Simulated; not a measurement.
# ZnAg₂SnS₄: a superstructure and its bands

ZnAg₂SnS₄, tetragonal, space group I4̄2m (No. 121), with a = 5.578 Å and c = 12.166 Å. Its primitive cell is four times as large as that of a simpler lattice with two atoms a cell, if the elements that take turns on its sites are counted as one. Each dot is a state; its area is the share of a small-cell state that it holds at that k. Calculated with the LDA functional (a plane-wave cutoff of 420 eV and 6 × 6 × 6 k-points). Zero is the Fermi level. Labels are those of the small cell's zone, taken as ideal and cubic; the true cell is far from cubic, so points that a cubic lattice makes alike can differ here.

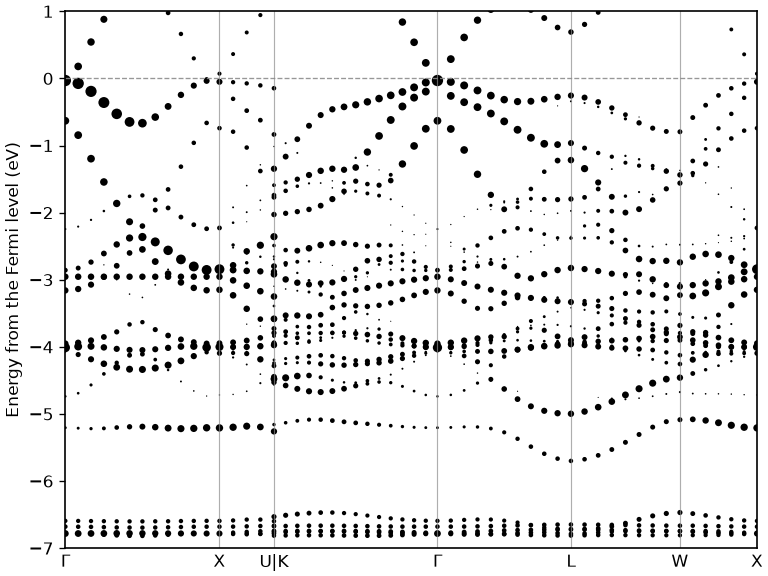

Levels that hold at least 0.8 of a state, those at one energy counted together, carry 8 % of the filled weight down to −5.0 eV, fragments under one half 66 %. So most of the filled weight in this range is shared among several levels. Deeper bands aren't counted, and may be mixed less or more.

## Read from the plot

1. Why are some of the bands faint?

## Answers

1. The true cell is four times as large, so four wave vectors of the small cell fold onto one, and the order mixes their states. A state's shares over them add up to one. A state that is faint here has its weight at the others.

Counted by oxidation states this would be a semiconductor: LDA makes gaps too small and may have closed this one, or nearly so. At this cell the functional itself gives a pressure of −5 GPa. The run has no spin–orbit coupling, which matters for Sn. Whether ZnAg₂SnS₄ takes this structure at room conditions isn't tested here.

Cost of the run (SCF, states at listed k-points, bands and DOS, LDA, ZnAg2SnS4, 8 atoms, k-mesh 6×6×6, cutoff 420 eV, dense mesh 10×10×10): 38 s of wall time on 4 threads of AMD EPYC 9R14 (Zen 4), shared host.
